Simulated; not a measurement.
# BN: a line through a two-coordinate scan

One line of a two-coordinate grid on BN (R3m, No. 160; 2 atoms in the cell): engineering shear strain yz is varied, at engineering shear strain xz = −14.7 %.

Computed with an electronic-structure code (DFT PBE+D3(BJ), scalar-relativistic, plane waves, PAW, unless a step's input says otherwise).

2 further runs of the same task are left out: 1 that didn't finish, 1 set aside as unsound or not needed.

## Step 1: The structure to begin with

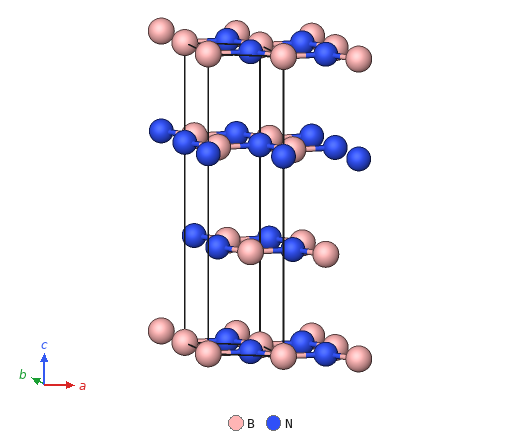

Start, viewed slightly off an axis; boron pink, nitrogen blue. 2×2×1 cells are drawn. Atoms on the faces are drawn again on the opposite ones. The cell drawn here is the conventional one.

Coordinates:

```
B N
1.0
     1.25282    0.72331    3.29556
    -1.25282    0.72331    3.29556
     0.00000   -1.44663    3.29556
B N
1 1
Direct
  0.99969 0.99969 0.99969
  0.33274 0.33274 0.33274
```

It goes back to an entry of the Materials Project, which need not be the stable form.

This cell was relaxed beforehand with the same method: volume 8.96 Å³/atom, gap on the mesh 4.24 eV.

## Step 2: Plan of the line

The energy is mapped over two homogeneous strains; x, y and z are the crystal's own axes (z along the conventional c), which in the input's Cartesian frame point along (-0.50, 0.87, 0.00), (0.87, 0.50, 0.00), (0.00, 0.00, -1.00).

The axes are (1) engineering shear strain xz: 7 values from −22.0 %; (2) engineering shear strain yz: 7 values from −22.0 %.

Nothing else is relaxed (fractional coordinates fixed). Energies count from the relaxed crystal. Points are written as (first, second).

## Step 3: Point (−14.7 %, −22.0 %)

Contents of input.yaml:

```yaml
crystal:
  lattice:
    - [1.4458944962, 1.1139123773, 3.4546867303]
    - [-1.0597355646, 1.1139123773, 3.3078873914]
    - [0.1930794658, -1.0560269078, 3.1240994265]
  atoms:
    - { symbol: B, position: [0.9996948958, 0.9996948958, 0.9996948958] }
    - { symbol: "N", position: [0.3327381042, 0.3327381042, 0.3327381042] }
basis:
  ecutwfc: 520.0
kpoints:
  mp_grid: { grid: [12, 12, 12] }
hamiltonian:
  xc: pbe
  pseudopotentials: { kind: paw, paw: { folder: soft_1 } }
  dispersion: d3bj
scf:
  occupations: { method: gaussian, width: 0.05 }
output:
  forces: true
  stress: true
  eigenvalues: true
```

The run is started by

```sh
> dft run input.yaml --threads 1 --pin off --max-ram 2048MiB --backend cpu --events-out ev --progress --plain --runs-dir out
```

Log:

```text
Warning: RAYON_NUM_THREADS=1 ignored (pool sized by the plan → 1); use --threads N
basis.fft_grid_basis auto: the FFT boxes are laid along the combinations [[1, -1, 0], [0, 1, -1], [0, 0, 1]] of the cell's own vectors, 2.510, 2.512 and 3.303 Å long. The dense box has 20×20×25 points. Along the cell's own vectors, as sized, it would have 30×30×25, 2.25 times as many. basis.fft_grid_basis: typed keeps the cell's own vectors: state it where this run's energies or levels are differenced outside the engine with another run's, or held beside a run that keeps those vectors.
Engine: dft, x86_64-unknown-linux-gnu
Pseudopotentials: kind: paw
Pseudopotential: B, paw, valence charge 3, recommended cutoff 420 eV (normal), <dir>
Pseudopotential: N, paw, valence charge 5, recommended cutoff 420 eV (normal), <dir>
Functional definition: PBE
  parameter kappa = 0.804
  parameter beta = 0.06672455060314922
  exchange = pbe_x(kappa = kappa, mu = beta*pi^2/3)
  correlation = pbe_c(beta = beta)
Crystal: 2 atoms, lattice volume = 17.605 Å³
Basis set: ecut = 520 eV, 479 PW (Γ), FFT grids on a1−a2, a2−a3, a3, exchange–correlation on 40×40×50 points (8 copies of the dense FFT grid, shifted against one another)
Bands: 8, of which v1, the nominal top of the filled ones, is band 4 counted from 1 (3 counted from 0)
Symmetry: 1 space group operations
Space group: P1 (ITA 1), of the structure as read, at distance tolerance 2.6e-5 Å
k-points: 868 of 1728 (time reversal used)
Non-local potential: B, projectors of the file, l = 0: 2, l = 1: 2, l = 2: 1
Non-local potential: N, projectors of the file, l = 0: 2, l = 1: 2, l = 2: 1
PAW form: soft (Blöchl's): semilocal exchange-correlation on the pseudo side does not see the compensation charge
PAW one-centre angular grid: B, 110 points (default); XC on 64 Gauss nodes
PAW one-centre angular grid: N, 110 points (default); XC on 64 Gauss nodes
Initial density: superposition of atomic densities (chi_scale 0.1, normalization cell, long waves kept (reshape's long-wave potential 0.01 eV rms))
Initial wavefunctions: pseudopotential atomic-orbital guess
Functional: x = pbe(κ = 0.804, μ = 0.2195149727645171), c = pbe(β = 0.06672455060314922)
SCF iter   1: F=—  HF=-543.944026 eV  |F-HF|=—  |Δ(HF+E_count)|=         —  Δρ=1.46e-1  dr2=3.66e0  ethr=3.10e-3  ⟨swp⟩=4.3  Hψ=47105  notcnv=0
preconditioner: auto → none  [insulator: Δε(μ)=4.726 eV  Ē_g=19.639 eV  σ=0.050 eV  W_gap=1.00  n_scr=2 (ndim 8)  ℏωp=25.0 eV  f_vac=0.000  D(μ)=0.00/eV (n_scr^D=0)  ε∞_Penn≈2.6]
SCF iter   2: F=—  HF=-542.800567 eV  |F-HF|=—  |Δ(HF+E_count)|=    1.14e0  Δρ=7.07e-2  dr2=4.83e-1  ethr=3.10e-3  ⟨swp⟩=3.0  Hψ=23391  notcnv=0
SCF iter   3: F=—  HF=-542.678478 eV  |F-HF|=—  |Δ(HF+E_count)|=   1.22e-1  Δρ=2.37e-2  dr2=5.74e-2  ethr=3.10e-3  ⟨swp⟩=2.2  Hψ=15256  notcnv=0
SCF iter   4: F=—  HF=-542.671577 eV  |F-HF|=—  |Δ(HF+E_count)|=   6.90e-3  Δρ=8.30e-3  dr2=6.88e-3  ethr=7.18e-4  ⟨swp⟩=2.0  Hψ=12858  notcnv=0
SCF iter   5: F=—  HF=-542.671298 eV  |F-HF|=—  |Δ(HF+E_count)|=   2.79e-4  Δρ=1.23e-3  dr2=1.43e-4  ethr=8.60e-5  ⟨swp⟩=2.8  Hψ=13272  notcnv=0
SCF iter   6: F=—  HF=-542.671328 eV  |F-HF|=—  |Δ(HF+E_count)|=   2.97e-5  Δρ=1.36e-4  dr2=2.05e-6  ethr=1.78e-6  ⟨swp⟩=2.0  Hψ=10404  notcnv=0
SCF iter   7: F=—  HF=-542.671333 eV  |F-HF|=—  |Δ(HF+E_count)|=   5.64e-6  Δρ=5.76e-6  dr2=3.83e-9  ethr=1.25e-9  ⟨swp⟩=3.5  Hψ=34318  notcnv=0
SCF iter   8: F=-542.671333 eV  HF=-542.671333 eV  |F-HF|=6.47e-11  |Δ(HF+E_count)|=   4.40e-9  Δρ=9.15e-7  dr2=1.43e-10  ethr=4.79e-11  ⟨swp⟩=1.7  Hψ=21808  notcnv=0
SCF 1 converged in 8 iterations: F = -542.671333 eV  dr2 = 1.43e-10
SCF converged after 8 iterations
Free energy (F): -542.671333 eV
Harris-Foulkes:  -542.671333 eV  (|F-HF|=6.47e-11)
Internal energy: -542.671333 eV  (E = F + TS)
E sigma→0 (E₀):  -542.671333 eV
Fermi energy:    6.984255 eV
--- Per-component energies (eV) ---
  E_band       = -16.517797
  E_kinetic    = 180.806764
  E_local      = -311.887203  (includes V_loc(G=0)·N_el)
  E_nonlocal   = 43.073231
  E_hartree    = 104.243602
  E_xc         = -91.856376
  E_vxc        = -113.292297  (∫ρ·V_xc dr)
  E_paw        = -206.965046  (= ΣΔE_a)
  E_vpaw       = -23.705444  (= ΣTr[D̂ρ^β])
  E_aug_tail   = -0.000024  (compensation charges beyond the density's cutoff)
  E_ewald      = -259.794947
  E_disp       = -0.291334  (pairwise vdW)
  E_smearing   = -0.000000  (= −TS)
  E_closure    = 0.000000  (closes the sum)
  Σ components = -542.671333   (vs F -542.671333, Δ=0.00e0)
--- Forces (eV/Å), atoms counted from 1 ---
  atom   1  B     -0.07696790     0.04576678    -0.03427052
  atom   2  N      0.07696565    -0.04576990     0.03430062
  max |Σ_I F_I| component: 3.01e-5 eV/Å
--- Stress (GPa, compression-positive) ---
       -3.656133      -2.925131       0.015834
       -2.925130      -6.523397      -2.639657
        0.015832      -2.639710       2.381513
  P = ⅓ Tr σ = -2.5993 GPa (-25.993 kbar)
--- Band table (eV; the first three rows and the last of 868) ---
  k-point 0: bands = ["-12.7360", "1.2098", "3.6601", "3.7123", "10.4565", "16.3893", "16.6225", "18.1858"]
  k-point 1: bands = ["-12.5905", "1.2661", "3.1147", "3.4513", "10.8730", "16.4308", "17.1236", "17.6620"]
  k-point 2: bands = ["-12.1641", "1.4286", "1.7678", "2.8455", "11.9029", "16.1661", "16.5159", "18.6842"]
  k-point 867: bands = ["-12.3565", "-1.2788", "3.6656", "3.7174", "15.4901", "16.4313", "16.6002", "17.3355"]
```

Run time: 14 s. Hardware: 1 thread of Intel Xeon Platinum 8375C at 2.90GHz (Ice Lake), shared host; peak memory 0.58 GiB.

On the map this point reads 12.7 meV/atom.

## Step 4: Point (−14.7 %, −14.7 %)

input.yaml: that of step 3 with these lines changed.

```diff
@@ -2,5 +2,5 @@
   lattice:
-    - [1.4458944962, 1.1139123773, 3.4546867303]
-    - [-1.0597355646, 1.1139123773, 3.3078873914]
-    - [0.1930794658, -1.0560269078, 3.1240994265]
+    - [1.3412940468, 1.0535212797, 3.4016678804]
+    - [-1.164336014, 1.0535212797, 3.3343968164]
+    - [0.0884790164, -1.1164180054, 3.1506088514]
   atoms:
@@ -22 +22,5 @@
   eigenvalues: true
+  write_density: true
+  write_potential: true
+  elf: true
+  volumetric_format: npy
```

The run is started by

```sh
> dft run input.yaml --threads 1 --pin off --max-ram 2048MiB --backend cpu --events-out ev --progress --plain --runs-dir out
```

Log:

```text
Warning: RAYON_NUM_THREADS=1 ignored (pool sized by the plan → 1); use --threads N
basis.fft_grid_basis auto: the FFT boxes are laid along the combinations [[1, -1, 0], [0, 1, 0], [0, -1, 1]] of the cell's own vectors, 2.507, 3.686 and 2.512 Å long. The dense box has 20×30×20 points. Along the cell's own vectors, as sized, it would have 30×30×25, 1.88 times as many. basis.fft_grid_basis: typed keeps the cell's own vectors: state it where this run's energies or levels are differenced outside the engine with another run's, or held beside a run that keeps those vectors. Those combinations have planes normal to reciprocal vector 3, as the cell's own vectors have. Each planar average written beside output.write_density, output.write_potential has a row for each plane of the box: 20. The volumetric files lie along those combinations, not along the cell's own vectors: a cube or XSF file states them, and fields.json those of NumPy files.
[... 9 set-up lines as earlier in the session ...]
Crystal: 2 atoms, lattice volume = 17.725 Å³
Basis set: ecut = 520 eV, 479 PW (Γ), FFT grids on a1−a2, a2, −a2+a3, exchange–correlation on 40×60×40 points (8 copies of the dense FFT grid, shifted against one another)
Bands: 8, of which v1, the nominal top of the filled ones, is band 4 counted from 1 (3 counted from 0)
[... 2 set-up lines as earlier in the session ...]
k-points: 868 of 1728 (time reversal used)
[... 8 set-up lines as earlier in the session ...]
SCF iter   1: F=—  HF=-543.971688 eV  |F-HF|=—  |Δ(HF+E_count)|=         —  Δρ=1.46e-1  dr2=3.71e0  ethr=3.10e-3  ⟨swp⟩=4.2  Hψ=46986  notcnv=0
preconditioner: auto → none  [insulator: Δε(μ)=4.886 eV  Ē_g=19.680 eV  σ=0.050 eV  W_gap=1.00  n_scr=2 (ndim 8)  ℏωp=24.9 eV  f_vac=0.000  D(μ)=0.00/eV (n_scr^D=0)  ε∞_Penn≈2.6]
SCF iter   2: F=—  HF=-542.808518 eV  |F-HF|=—  |Δ(HF+E_count)|=    1.16e0  Δρ=7.06e-2  dr2=4.83e-1  ethr=3.10e-3  ⟨swp⟩=3.0  Hψ=23478  notcnv=0
SCF iter   3: F=—  HF=-542.685997 eV  |F-HF|=—  |Δ(HF+E_count)|=   1.23e-1  Δρ=2.36e-2  dr2=5.74e-2  ethr=3.10e-3  ⟨swp⟩=2.2  Hψ=15342  notcnv=0
SCF iter   4: F=—  HF=-542.679105 eV  |F-HF|=—  |Δ(HF+E_count)|=   6.89e-3  Δρ=8.35e-3  dr2=7.00e-3  ethr=7.17e-4  ⟨swp⟩=2.0  Hψ=12915  notcnv=0
SCF iter   5: F=—  HF=-542.678806 eV  |F-HF|=—  |Δ(HF+E_count)|=   2.99e-4  Δρ=1.24e-3  dr2=1.49e-4  ethr=8.74e-5  ⟨swp⟩=2.9  Hψ=13354  notcnv=0
SCF iter   6: F=—  HF=-542.678835 eV  |F-HF|=—  |Δ(HF+E_count)|=   2.91e-5  Δρ=1.39e-4  dr2=2.13e-6  ethr=1.86e-6  ⟨swp⟩=2.0  Hψ=10390  notcnv=0
SCF iter   7: F=—  HF=-542.678835 eV  |F-HF|=—  |Δ(HF+E_count)|=   4.52e-7  Δρ=5.46e-6  dr2=3.49e-9  ethr=1.25e-9  ⟨swp⟩=6.8  Hψ=46925  notcnv=0
SCF iter   8: F=-542.678835 eV  HF=-542.678835 eV  |F-HF|=5.98e-11  |Δ(HF+E_count)|=   4.30e-9  Δρ=8.44e-7  dr2=1.32e-10  ethr=4.37e-11  ⟨swp⟩=4.9  Hψ=32895  notcnv=0
SCF 1 converged in 8 iterations: F = -542.678835 eV  dr2 = 1.32e-10
SCF converged after 8 iterations
Free energy (F): -542.678835 eV
Harris-Foulkes:  -542.678835 eV  (|F-HF|=5.98e-11)
Internal energy: -542.678835 eV  (E = F + TS)
E sigma→0 (E₀):  -542.678835 eV
Fermi energy:    6.942340 eV
--- Per-component energies (eV) ---
  E_band       = -17.267214
  E_kinetic    = 181.012938
  E_local      = -317.164809  (includes V_loc(G=0)·N_el)
  E_nonlocal   = 43.100015
  E_hartree    = 106.436228
  E_xc         = -91.903372
  E_vxc        = -113.350884  (∫ρ·V_xc dr)
  E_paw        = -206.992949  (= ΣΔE_a)
  E_vpaw       = -23.736874  (= ΣTr[D̂ρ^β])
  E_aug_tail   = -0.000029  (compensation charges beyond the density's cutoff)
  E_ewald      = -256.878109
  E_disp       = -0.288748  (pairwise vdW)
  E_smearing   = -0.000000  (= −TS)
  E_closure    = 0.000000  (closes the sum)
  Σ components = -542.678835   (vs F -542.678835, Δ=0.00e0)
--- Forces (eV/Å), atoms counted from 1 ---
  atom   1  B     -0.03047766     0.04345538    -0.01697704
  atom   2  N      0.03047686    -0.04345850     0.01700701
  max |Σ_I F_I| component: 3.00e-5 eV/Å
--- Stress (GPa, compression-positive) ---
       -1.989388      -1.181389       0.025110
       -1.181390      -4.429201      -2.041616
        0.025107      -2.041670       1.702764
  P = ⅓ Tr σ = -1.5719 GPa (-15.719 kbar)
--- Band table (eV; the first three rows and the last of 868) ---
  k-point 0: bands = ["-12.8322", "1.0351", "3.5986", "3.6243", "10.3137", "16.4270", "16.5312", "18.1139"]
  k-point 1: bands = ["-12.6886", "1.1129", "3.0444", "3.3707", "10.7011", "16.4247", "17.0723", "17.5814"]
  k-point 2: bands = ["-12.2672", "1.3371", "1.6818", "2.7643", "11.6743", "16.1383", "16.4128", "18.6531"]
  k-point 867: bands = ["-12.4807", "-1.3348", "3.5869", "3.6383", "15.3490", "16.3834", "16.5622", "17.2650"]
```

It took 22 s on 1 thread of Intel Xeon Platinum 8375C at 2.90GHz (Ice Lake), shared host; peak memory 0.57 GiB.

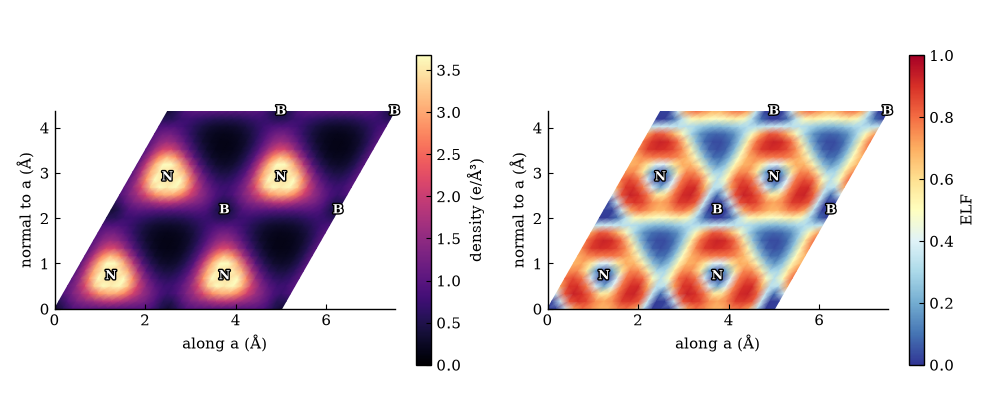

Density (left) and ELF (right) in a lattice plane of the grid's cell (edges 2.51 and 2.51 Å, at 0.998 of the third edge), which holds B and N. Only atoms in the plane are labelled. Both are smooth fields of the valence electrons: close to the nuclei they are not physical.

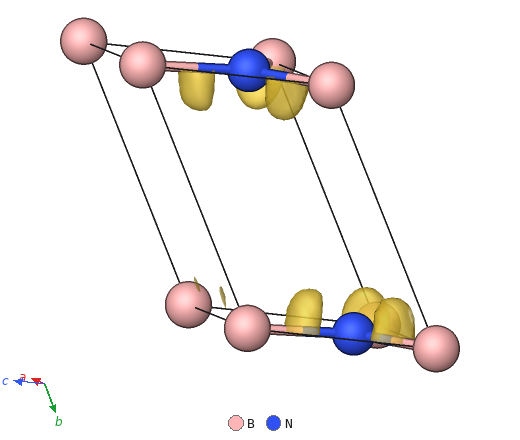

Surface of ELF = 0.85, drawn in one cell.

Outside the cores ELF peaks at 0.93 on the B–N line, 0.7 Å from B.

Energy on the map's scale: 9.0 meV/atom.

## Step 5: Grid point (−14.7 %, −7.3 %)

input.yaml: that of step 4 with these lines changed.

```diff
@@ -2,5 +2,5 @@
   lattice:
-    - [1.3412940468, 1.0535212797, 3.4016678804]
-    - [-1.164336014, 1.0535212797, 3.3343968164]
-    - [0.0884790164, -1.1164180054, 3.1506088514]
+    - [1.2365508956, 0.9930477932, 3.3485766993]
+    - [-1.2690791652, 0.9930477932, 3.360942407]
+    - [-0.0162641348, -1.176891492, 3.177154442]
   atoms:
@@ -22,5 +22 @@
   eigenvalues: true
-  write_density: true
-  write_potential: true
-  elf: true
-  volumetric_format: npy
```

The run is started by

```sh
> dft run input.yaml --threads 1 --pin off --max-ram 2048MiB --backend cpu --events-out ev --progress --plain --runs-dir out
```

Log:

```text
[... 34 lines left out ...]
SCF 1 converged in 8 iterations: F = -542.685464 eV  dr2 = 1.49e-10
SCF converged after 8 iterations
Free energy (F): -542.685464 eV
Harris-Foulkes:  -542.685464 eV  (|F-HF|=7.73e-11)
Internal energy: -542.685464 eV  (E = F + TS)
E sigma→0 (E₀):  -542.685464 eV
Fermi energy:    6.936975 eV
--- Per-component energies (eV) ---
  E_band       = -17.726961
  E_kinetic    = 181.130104
  E_local      = -320.356881  (includes V_loc(G=0)·N_el)
  E_nonlocal   = 43.115972
  E_hartree    = 107.762085
  E_xc         = -91.930435
  E_vxc        = -113.384649  (∫ρ·V_xc dr)
  E_paw        = -207.009539  (= ΣΔE_a)
  E_vpaw       = -23.755619  (= ΣTr[D̂ρ^β])
  E_aug_tail   = -0.000031  (compensation charges beyond the density's cutoff)
  E_ewald      = -255.109531
  E_disp       = -0.287209  (pairwise vdW)
  E_smearing   = -0.000000  (= −TS)
  E_closure    = 0.000000  (closes the sum)
  Σ components = -542.685464   (vs F -542.685464, Δ=0.00e0)
--- Forces (eV/Å), atoms counted from 1 ---
  atom   1  B      0.00461690     0.03239541    -0.01032139
  atom   2  N     -0.00461688    -0.03239819     0.01035410
  max |Σ_I F_I| component: 3.27e-5 eV/Å
--- Stress (GPa, compression-positive) ---
       -1.235582       0.184753       0.001147
        0.184754      -2.829470      -1.509917
        0.001148      -1.509966       1.097070
  P = ⅓ Tr σ = -0.9893 GPa (-9.893 kbar)
--- Band table (eV; the first three rows and the last of 868) ---
  k-point 0: bands = ["-12.8913", "0.9300", "3.5645", "3.5718", "10.2297", "16.4600", "16.4816", "18.0439"]
  k-point 1: bands = ["-12.7490", "1.0248", "3.0050", "3.3210", "10.5922", "16.4234", "17.0488", "17.5146"]
  k-point 2: bands = ["-12.3313", "1.2959", "1.6332", "2.7106", "11.5139", "16.0977", "16.3678", "18.6385"]
  k-point 867: bands = ["-12.5560", "-1.3691", "3.5401", "3.5833", "15.2714", "16.3640", "16.5126", "17.2011"]
```

Run time: 16 s. Hardware: 1 thread of Intel Xeon Platinum 8375C at 2.90GHz (Ice Lake), shared host; peak memory 0.58 GiB.

That is 5.7 meV/atom from the zero.

(Part 1 of 2 ends here.)
